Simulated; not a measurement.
# BaGaGeH: electron bands

BaGaGeH in the trigonal space group P3m1, a = 4.281 Å and c = 5.028 Å. The bands below were computed with PBEsol (a plane-wave cutoff of 420 eV and 9 × 9 × 8 k-points). Dots are the computed points. Zero is the top of the valence band.

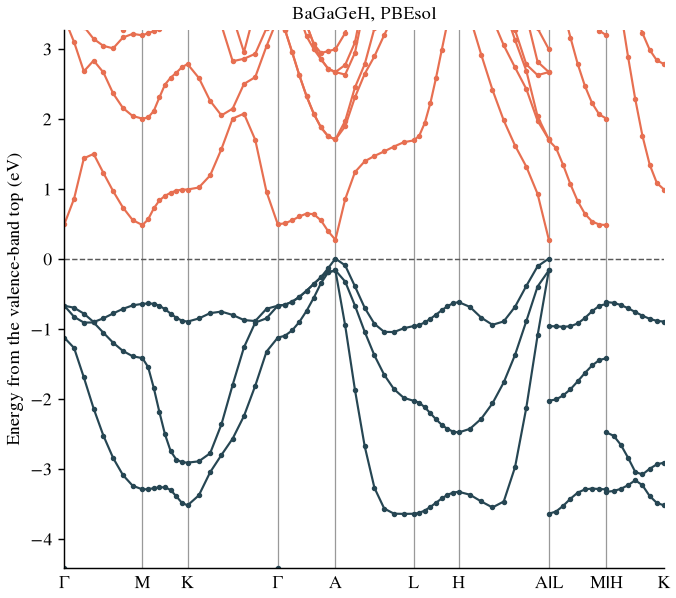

Both band edges lie at A on this path. The smallest gap on the path, 0.27 eV, is a vertical one to within 0.01 eV. The uppermost set of filled bands, three in number, spans 3.6 eV on these lines. PBEsol as a rule gives too small a gap, so the measured one is probably larger. Spin–orbit coupling isn't included.

Run times and hardware (PBEsol+D4, BaGaGeH, 4 atoms, k-mesh 9×9×8, cutoff 420 eV), all on 2 threads of AMD EPYC 9R45 (Zen 5), shared host:

| run | dense mesh | wall time |
| --- | --- | --- |
| cell relaxation | – | 12 s |
| SCF, dense-mesh levels and bands, from a saved state | 18×18×12 | 12 s |
